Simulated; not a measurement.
**VIr (P4/mmm): phonons along a line and the smearing**

Aim: see how the phonons of VIr (P4/mmm) along the first symmetry line respond to the electronic smearing. The first relaxation steps of the session are not shown, so no cell shown is the starting entry, unless a step says so.

Program: an electronic-structure code. Level of theory: DFT PBEsol, scalar-relativistic, plane waves, PAW. Results are calculated unless marked as measured.

### 1. The cell after earlier relaxation steps

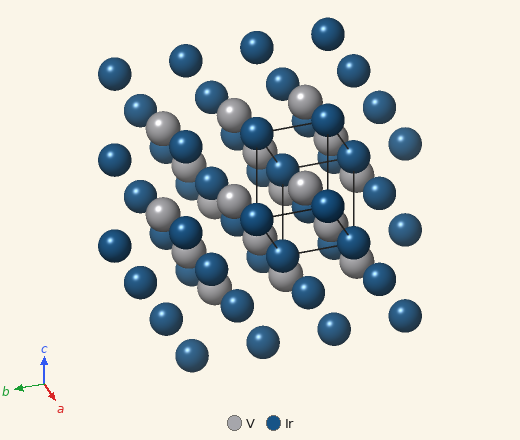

The starting structure, seen from a free direction (vanadium grey, iridium blue). 3×3×2 cells are drawn. Some periodic images of atoms are drawn too.

### 2. Tight relaxation

Phonons are second derivatives about the minimum, so the remaining forces must be small: the thresholds are tightened. Earlier relaxation steps are not shown.

File input.yaml:

```yaml
crystal:
  lattice:
    - [2.7264569136, 0.0, 0.0]
    - [0.0, 2.7264569136, 0.0]
    - [0.0, 0.0, 3.6167885132]
  atoms:
    - { symbol: V, position: [0.5, 0.5, 0.5] }
    - { symbol: Ir, position: [0.0, 0.0, 0.0] }
kpoints:
  mp_grid: { grid: [12, 12, 8] }
hamiltonian:
  xc: pbesol
scf:
  occupations: { method: methfessel_paxton, width: 0.2 }
output:
  forces: true
  stress: true
  eigenvalues: true
  write_density: true
  write_potential: true
  elf: true
  volumetric_format: npy
relax:
  adjacent_minimum: "off"
  f_tol: 0.001
  max_steps: 60
  cell: { stress_tol: 0.01 }
```

Run with:

```sh
$ dft run input.yaml --threads 4 --pin off --max-ram 8192MiB --backend cpu --events-out ev --progress --plain --runs-dir out
```

Numbers of over 12 decimals in the logs are rounded to 6 here.

The program printed:

```text
[the first part of the log is left out]
  E_xc         = -396.987945
  E_vxc        = -465.897522  (∫ρ·V_xc dr)
  E_paw        = -10174.363679  (= ΣΔE_a)
  E_vpaw       = -430.628309  (= ΣTr[D̂ρ^β])
  E_aug_tail   = 0.000291  (compensation charges beyond the density's cutoff)
  E_ewald      = -3971.010652
  E_core_change = 0.414964  (= ΣΔE_core)
  E_smearing   = 0.000035  (= −TS)
  E_closure    = -0.000000  (closes the sum)
  Σ components = -14685.321880   (vs F -14685.321880, Δ=0.00e0)
--- Forces (eV/Å), atoms counted from 1 ---
  atom   1  V     -0.00000000    -0.00000000    -0.00000000
  atom   2  Ir     0.00000000     0.00000000     0.00000000
  max |Σ_I F_I| component: 9.94e-29 eV/Å
--- Stress (GPa, compression-positive) ---
       -0.000750      -0.000000       0.000000
       -0.000000      -0.000750      -0.000000
        0.000000      -0.000000       0.000959
  P = ⅓ Tr σ = -0.0002 GPa (-0.002 kbar)
--- Band table (eV; the first three rows and the last of 140) ---
  k-point 0: bands = ["-70.4930", "-42.3057", "-27.3625", "-27.1587", "-27.1587", "-16.3135", "-15.9879", "-15.9879", "12.4888", "15.6596", "15.8441", "19.5934", "19.5934", "21.1124", "21.6513", "22.9441", "24.3140", "24.7002", "24.7002"]
  k-point 1: bands = ["-70.4930", "-42.3060", "-27.3621", "-27.1584", "-27.1584", "-16.3217", "-15.9888", "-15.9888", "12.6992", "15.7973", "15.9143", "19.6820", "19.6820", "20.9568", "21.6999", "22.7706", "24.2459", "24.3971", "24.3971"]
  k-point 2: bands = ["-70.4929", "-42.3065", "-27.3612", "-27.1576", "-27.1576", "-16.3414", "-15.9910", "-15.9910", "13.2694", "16.0993", "16.1818", "19.9324", "19.9324", "20.5731", "21.8287", "22.1045", "23.1904", "23.6909", "23.6909"]
  k-point 139: bands = ["-70.4490", "-42.2028", "-27.5310", "-27.5310", "-27.2818", "-16.3628", "-16.3628", "-16.2697", "16.0883", "17.5229", "17.5229", "19.0640", "20.1038", "20.1038", "20.9048", "22.9943", "23.7788", "24.7813", "30.7148"]
--- Relaxed structure (5 steps of the walk, 5 accepted, 1 SCFs on fresh bases) ---
  F+E_penalty+E_count = -14685.32188008 eV   max|allowed force component| = 5.128e-29 eV/Å   (the final SCF, on the basis selected at the relaxed cell)
  cell:  # Å, volume = 26.8914 Å³
    - [2.717558, 0, 0.0]
    - [0, 2.717558, 0.0]
    - [0.0, 0.0, 3.641289]
  atoms:
    - { symbol: V, position: [0.500000, 0.500000, 0.5] }
    - { symbol: Ir, position: [0, 0, 0.0] }
```

Wall time 5.4 s (4 threads of Arm Neoverse V2, shared host); peak memory 0.49 GiB.

This run has no spin polarisation, although V can carry a moment.

Relaxation path:

| step | energy less that of the first step (eV) | largest force component (eV/Å) | pressure (GPa) | volume (Å³) |
| --- | --- | --- | --- | --- |
| 1 | 0.0000 | 0.0000 | 0.09 | 26.89 |
| 2 | -0.0011 | 0.0000 | 0.06 | 26.89 |
| 3 | -0.0011 | 0.0000 | -0.04 | 26.90 |
| 4 | -0.0011 | 0.0000 | 0.03 | 26.89 |
| 5 | -0.0011 | 0.0000 | 0.00 | 26.89 |
| 6 | -0.0011 | 0.0000 | 0.00 | 26.89 |

The log counts 1 steps on a newly chosen plane-wave basis, not all of them marked here; energy and pressure can jump at such steps.

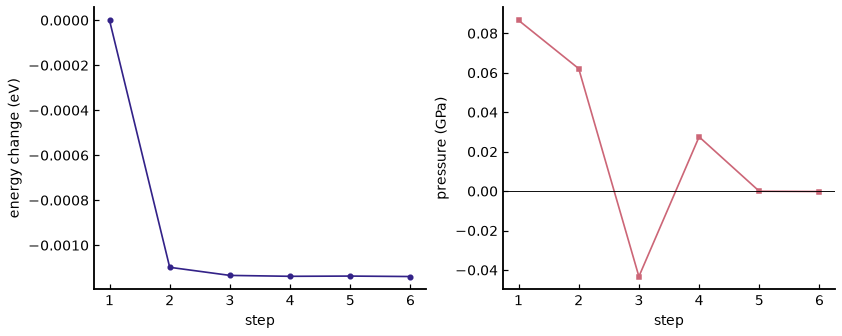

Energy and pressure along the relaxation.

| conventional cell, symmetrised | before | after | change |
| --- | --- | --- | --- |
| a (Å) | 2.726 | 2.718 | -0.3 % |
| b (Å) | 2.726 | 2.718 | -0.3 % |
| c (Å) | 3.617 | 3.641 | +0.7 % |
| volume (Å³/atom) | 13.44 | 13.45 | +0.0 % |

The relaxed structure:

```cif
data_structure
_symmetry_space_group_name_H-M 'P 1'
_symmetry_Int_Tables_number 1
_cell_length_a 2.7176
_cell_length_b 2.7176
_cell_length_c 3.6413
_cell_angle_alpha 90.000
_cell_angle_beta 90.000
_cell_angle_gamma 90.000
_cell_volume 26.89
loop_
_atom_site_label
_atom_site_type_symbol
_atom_site_fract_x
_atom_site_fract_y
_atom_site_fract_z
_atom_site_occupancy
V1 V 0.50000 0.50000 0.50000 1
Ir2 Ir 0.00000 0.00000 0.00000 1
```

Numbers from this step:

- pressure: -1.80e-4 GPa
- volume per atom: 13.45 Å³
- metallic on mesh: yes
- gap on the k-mesh: 0 eV

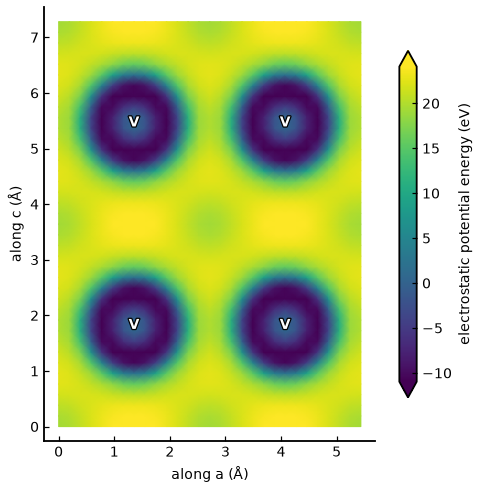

Electrostatic potential energy in the ac plane at fractional y = 0.500, with atoms of V within 0.2 Å of it. With pseudopotentials it is smooth inside the atoms' cores, unlike the true potential.

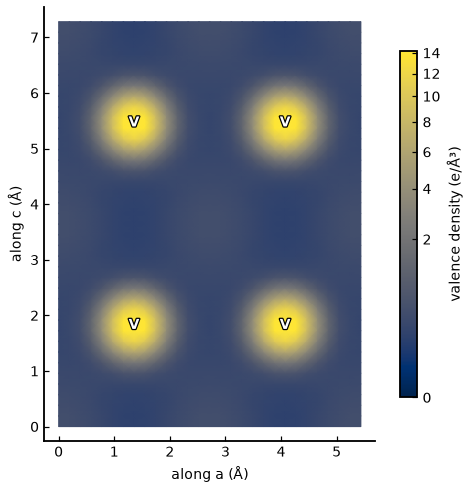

Valence density in the ac plane at fractional y = 0.500, with atoms of V within 0.2 Å of it. It is the smooth field of the valence electrons, not physical close to the nuclei. The colour scale is stretched toward low values.

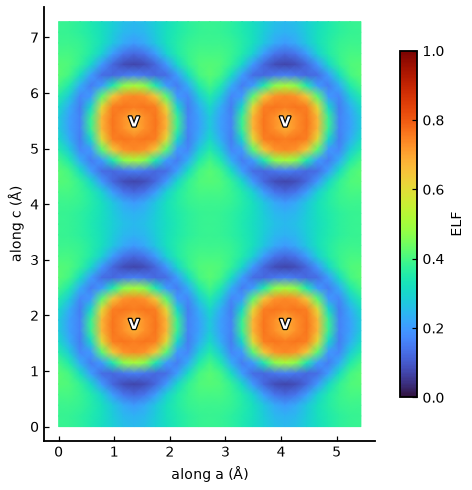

ELF in the ac plane at fractional y = 0.500, with atoms of V within 0.2 Å of it. It is the smooth field of the valence electrons, not physical close to the nuclei.

The largest force is now zero by symmetry and the largest stress component 9.6e-4 GPa, small enough for phonons.

### 3. Wavevectors along a line: Fermi–Dirac smearing of 0.1 eV

The smearing blurs the Fermi surface that screens the phonons; a Fermi–Dirac width is an electronic temperature.

File input.yaml:

```yaml
crystal:
  lattice:
    - [2.7175580411, 0.0, 0.0]
    - [0.0, 2.7175580411, 0.0]
    - [0.0, 0.0, 3.6412886693]
  atoms:
    - { symbol: V, position: [0.5, 0.5, 0.5] }
    - { symbol: Ir, position: [0.0, 0.0, 0.0] }
kpoints:
  mp_grid: { grid: [20, 20, 16] }
hamiltonian:
  xc: pbesol
scf:
  occupations: { method: fermi_dirac, width: 0.1 }
output:
  eigenvalues: true
phonons:
  method: dfpt
  qpoints: [[0, 0, 0], [0.0, 0.25, 0.0], [0.0, 0.5, 0.0]]
```

The program printed:

```text
[...]
Crystal: 2 atoms, lattice volume = 26.891 Å³
Basis set: ecut = 420 eV, 537 PW (Γ), exchange–correlation on 40×40×50 points (8 copies of the dense FFT grid, shifted against one another)
Bands: 19, of which v1, the nominal top of the filled ones, is band 15 counted from 1 (14 counted from 0)
Symmetry: 16 space group operations
k-points: 594 of 6400
[...]
SCF iter   1: F=—  HF=-14685.360553 eV  |F-HF|=—  |Δ(HF+E_count)|=         —  Δρ=8.95e-3  dr2=2.14e-2  ethr=1.77e-3  ⟨swp⟩=4.8  Hψ=96115  notcnv=0  defer=87
automatic band count: the SCF goes on with 23 bands, as 19 were too few: they end inside the smearing window of the response
[...]
SCF iter   2: F=—  HF=-14685.359647 eV  |F-HF|=—  |Δ(HF+E_count)|=   9.07e-4  Δρ=5.51e-3  dr2=9.40e-3  ethr=7.14e-5  ⟨swp⟩=1.0  Hψ=18427  notcnv=0  defer=138
[...]
SCF iter   8: F=-14685.358817 eV  HF=-14685.358817 eV  |F-HF|=1.09e-11  |Δ(HF+E_count)|=  1.82e-11  Δρ=1.39e-7  dr2=3.82e-12  ethr=1.00e-12  ⟨swp⟩=6.8  Hψ=52120  notcnv=0
SCF 1 converged in 8 iterations: F = -14685.358817 eV  dr2 = 3.82e-12
[...]
NSCF: frozen V_eff on 594 k-points
WARN: eigensolver did not converge in 3 slots of this pass, the one above among them; of largest residual over every band (k=403): 1 band(s) unlocked (lowest unlocked band 22, counted from 0; max residual 1.41e-5 eV among the unlocked bands, 1.41e-5 eV over every band); of lowest unlocked band (k=341): band 22
[...]
DFPT response loops at q = (0, 0, 0) (fractional): preconditioner auto → Kerker (q_TF=auto, 2.778 Å⁻¹) (partly filled bands, converged f_vac=0.000); β = 1.00, the filter's whole step (`scf.mixing.beta` (0.50) is not read by the response loops under this deck's `scf.mixing.preconditioner`; to damp them name `kerker` or `kerker_dos`, under which they read `scf.mixing.beta`, and type it under 1.00, their step now; both keys bind the ground state too); Broyden in place of MSR1
[...]
SCF converged after 8 iterations
Free energy (F): -14685.358817 eV
[...]
Internal energy: -14685.288455 eV  (E = F + TS)
E sigma→0 (E₀):  -14685.323636 eV
Entropy (-TS):   -0.070362 eV (-35.181 meV/atom)
Fermi energy:    21.740558 eV
[...]
--- Band table (eV; the first three rows and the last of 594) ---
  k-point 0: bands = [... 11 lower, 19.5929, 19.5929, 21.1112, 21.6493, 22.9503, 24.3133, 24.7048, 24.7048, ... 4 higher]
  k-point 1: bands = [... 11 lower, 19.6153, 19.6153, 21.0709, 21.6617, 22.9078, 24.2958, 24.6249, 24.6249, ... 4 higher]
  k-point 2: bands = [... 11 lower, 19.6814, 19.6814, 20.9556, 21.6979, 22.7763, 24.2452, 24.4017, 24.4017, ... 4 higher]
  k-point 593: bands = [... 11 lower, 19.0612, 20.1081, 20.1081, 20.9011, 23.0042, 23.7777, 24.7811, 30.7193, ... 4 higher]
--- Phonons (Γ-DFPT): 4 representative perturbations + reference (Σ response iterations 12) ---
  ASR residual: 2.398e-3 → 0.000e0 eV/Å²; symmetrization residual: 1.762e-5 eV/Å²
  ASR residual per site (eV/Å²): 2.40e-3 5.97e-4
  Γ frequencies (cm⁻¹): 0.00 0.00 0.00 176.53 176.53 243.75
  non-analytic LO–TO correction: not included (Born effective charges unavailable; polar crystals: no LO–TO splitting at Γ)
--- Phonons (arbitrary-q DFPT): 3 explicit q-points ---
  q = [0, 0, 0] (of the zone-centre solve; hermiticity 4.00e-6, symmetrization 4.23e-13): -0.00 -0.00 0.00 176.53 176.53 243.75
  q = [0, 0.25, 0] (6 solved perturbations on 1980 of 6400 k-point pairs; hermiticity 1.13e-6, symmetrization 2.97e-14): 65.17 83.07 149.26 175.90 183.23 246.51
[...]
sum rule: each row above includes the acoustic sum rule's correction from the zone centre's row sums; it moved no ω² by more than (3.58 cm⁻¹)²
```

Wall time 3.7 min (4 threads); peak memory 3 GiB; 14 min of CPU time.

Reading the cycles: dr2 is the Hartree energy of the density residual (eV), the measure of convergence; HF is the Harris–Foulkes estimate of the energy, which meets the free energy F at convergence.

Each wavevector solved by linear response. Frequency against |q| along the line:

| \|q\| along the line (Å⁻¹) | mode 1 (cm⁻¹) | mode 2 (cm⁻¹) | mode 3 (cm⁻¹) | mode 4 (cm⁻¹) | mode 5 (cm⁻¹) | mode 6 (cm⁻¹) |
| --- | --- | --- | --- | --- | --- | --- |
| 0.000 | 0 | 0 | 0 | 177 | 177 | 244 |
| 0.578 | 65.2 | 83.1 | 149 | 176 | 183 | 247 |
| 1.156 | 107 | 109 | 173 | 188 | 255 | 308 |

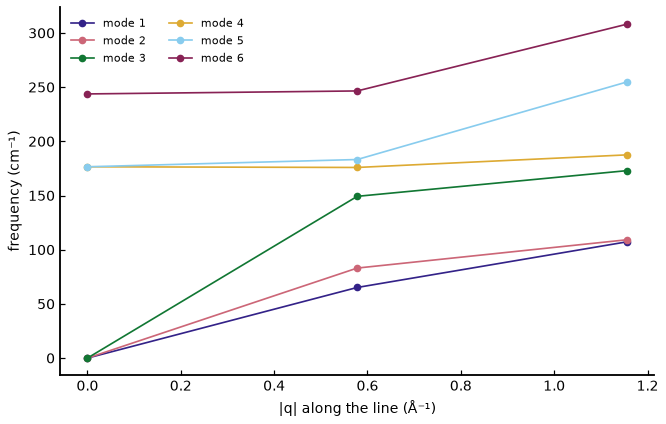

Frequency, plotted against |q| along the line.

### 4. Phonons along a line: Fermi–Dirac smearing of 0.25 eV

The smearing blurs the Fermi surface that screens the phonons; a Fermi–Dirac width is an electronic temperature.

Changes to input.yaml since step 3:

```diff
@@ -13,3 +13,3 @@
 scf:
-  occupations: { method: fermi_dirac, width: 0.1 }
+  occupations: { method: fermi_dirac, width: 0.25 }
 output:
```

Wider smearing eases the sum over k-points of a metal but moves the result away from its zero-temperature value.

The program printed:

```text
band count auto-derived: 21 (N_el = 30.0; filled up to band 15; 19 by the electrons, moments and atoms)
[...]
Crystal: 2 atoms, lattice volume = 26.891 Å³
Basis set: ecut = 420 eV, 537 PW (Γ), exchange–correlation on 40×40×50 points (8 copies of the dense FFT grid, shifted against one another)
Bands: 21, of which v1, the nominal top of the filled ones, is band 15 counted from 1 (14 counted from 0)
Symmetry: 16 space group operations
k-points: 594 of 6400
[...]
SCF iter   1: F=—  HF=-14685.538737 eV  |F-HF|=—  |Δ(HF+E_count)|=         —  Δρ=6.09e-3  dr2=6.65e-3  ethr=1.77e-3  ⟨swp⟩=4.4  Hψ=45859  notcnv=0
[...]
SCF iter   8: F=-14685.538654 eV  HF=-14685.538654 eV  |F-HF|=5.46e-12  |Δ(HF+E_count)|=  9.09e-12  Δρ=1.51e-7  dr2=2.11e-12  ethr=1.00e-12  ⟨swp⟩=5.1  Hψ=48759  notcnv=0
SCF 1 converged in 8 iterations: F = -14685.538654 eV  dr2 = 2.11e-12
[...]
SCF converged after 8 iterations
Free energy (F): -14685.538654 eV
[...]
Internal energy: -14685.114189 eV  (E = F + TS)
E sigma→0 (E₀):  -14685.326422 eV
Entropy (-TS):   -0.424465 eV (-212.233 meV/atom)
Fermi energy:    21.795798 eV
[...]
--- Band table (eV; the first three rows and the last of 594) ---
  k-point 0: bands = [... 11 lower, 19.6018, 19.6018, 21.1292, 21.6498, 22.9793, 24.3389, 24.7352, 24.7352, ... 2 higher]
  k-point 1: bands = [... 11 lower, 19.6240, 19.6240, 21.0889, 21.6621, 22.9365, 24.3215, 24.6552, 24.6552, ... 2 higher]
  k-point 2: bands = [... 11 lower, 19.6899, 19.6899, 20.9735, 21.6980, 22.8037, 24.2712, 24.4316, 24.4316, ... 2 higher]
  k-point 593: bands = [... 11 lower, 19.0751, 20.1300, 20.1300, 20.9029, 23.0423, 23.7743, 24.8122, 30.7329, ... 2 higher]
[...]
ASR residual: 4.781e-3 → 0.000e0 eV/Å²; symmetrization residual: 7.064e-6 eV/Å²
  ASR residual per site (eV/Å²): 4.78e-3 1.95e-3
  Γ frequencies (cm⁻¹): 0.00 0.00 0.00 171.99 171.99 232.07
[...]
--- Phonons (arbitrary-q DFPT): 3 explicit q-points ---
[...]
```

The job ended after 4 min (4 threads; peak memory 3.1 GiB).

Each wavevector solved by linear response. Frequency against |q| along the line:

| \|q\| along the line (Å⁻¹) | mode 1 (cm⁻¹) | mode 2 (cm⁻¹) | mode 3 (cm⁻¹) | mode 4 (cm⁻¹) | mode 5 (cm⁻¹) | mode 6 (cm⁻¹) |
| --- | --- | --- | --- | --- | --- | --- |
| 0.000 | 0 | 0 | 0 | 172 | 172 | 232 |
| 0.578 | 66.3 | 83.4 | 149 | 173 | 206 | 242 |
| 1.156 | 109 | 111 | 164 | 187 | 251 | 296 |

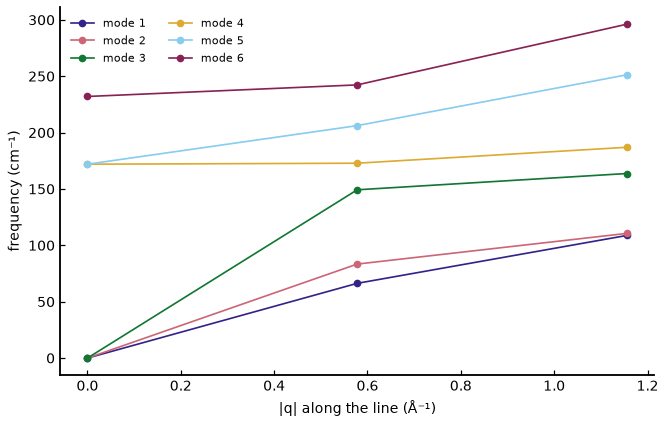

Frequency against |q| along the line.

Against step 3 (now smearing width 0.25 eV), the free energy moves by -89.9 meV an atom.

### 5. Phonons along a line: Fermi–Dirac smearing of 0.04 eV

The smearing blurs the Fermi surface that screens the phonons; a Fermi–Dirac width is an electronic temperature.

Changes to input.yaml since step 4:

```diff
@@ -13,3 +13,3 @@
 scf:
-  occupations: { method: fermi_dirac, width: 0.25 }
+  occupations: { method: fermi_dirac, width: 0.04 }
 output:
```

Narrower smearing comes nearer the zero-temperature value but asks more of the mesh.

The program printed:

```text
[...]
Crystal: 2 atoms, lattice volume = 26.891 Å³
Basis set: ecut = 420 eV, 537 PW (Γ), exchange–correlation on 40×40×50 points (8 copies of the dense FFT grid, shifted against one another)
Bands: 19, of which v1, the nominal top of the filled ones, is band 15 counted from 1 (14 counted from 0)
Symmetry: 16 space group operations
k-points: 594 of 6400
[...]
SCF iter   1: F=—  HF=-14685.330866 eV  |F-HF|=—  |Δ(HF+E_count)|=         —  Δρ=9.55e-3  dr2=2.52e-2  ethr=1.77e-3  ⟨swp⟩=4.0  Hψ=43977  notcnv=0
[...]
SCF iter   8: F=-14685.328808 eV  HF=-14685.328808 eV  |F-HF|=3.64e-12  |Δ(HF+E_count)|=  2.22e-10  Δρ=2.32e-7  dr2=4.76e-12  ethr=1.00e-12  ⟨swp⟩=4.2  Hψ=53764  notcnv=0
the search or the solves at the SCF's close seem to have found levels that the self-consistency loop had missed (the run counts 1). By its estimate they hold under 1e-12 electrons; where the run keeps them, the occupations were computed again with them
SCF 1 converged in 8 iterations: F = -14685.328808 eV  dr2 = 4.76e-12
[...]
SCF converged after 8 iterations
Free energy (F): -14685.328808 eV
[...]
Internal energy: -14685.317110 eV  (E = F + TS)
E sigma→0 (E₀):  -14685.322959 eV
Entropy (-TS):   -0.011697 eV (-5.849 meV/atom)
Fermi energy:    21.732585 eV
[...]
--- Band table (eV; the first three rows and the last of 594) ---
  k-point 0: bands = [... 11 lower, 19.5916, 19.5916, 21.1107, 21.6503, 22.9448, 24.3118, 24.6996, 24.6996]
  k-point 1: bands = [... 11 lower, 19.6139, 19.6139, 21.0704, 21.6627, 22.9024, 24.2943, 24.6198, 24.6198]
  k-point 2: bands = [... 11 lower, 19.6802, 19.6802, 20.9551, 21.6989, 22.7711, 24.2436, 24.3965, 24.3965]
  k-point 593: bands = [... 11 lower, 19.0609, 20.1041, 20.1041, 20.9014, 22.9966, 23.7790, 24.7792, 30.7166]
[...]
ASR residual: 4.531e-4 → 0.000e0 eV/Å²; symmetrization residual: 1.391e-5 eV/Å²
  ASR residual per site (eV/Å²): 4.53e-4 2.38e-4
  Γ frequencies (cm⁻¹): 0.00 0.00 0.00 178.07 178.07 248.14
[...]
--- Phonons (arbitrary-q DFPT): 3 explicit q-points ---
[...]
```

Elapsed: 3.4 min, on 4 threads; peak memory 2.8 GiB.

(Continued in part 2 of 2.)

[Logs are printed without paths, hosts, clocks, repeated set-up lines and the standing remarks that a program may print on its own settings, such as how far it seeks lower states.]

[Hosts, paths, dates, database ids (printed as entryN), source tags and the programs' standing remarks are cut or masked in the printed files.]
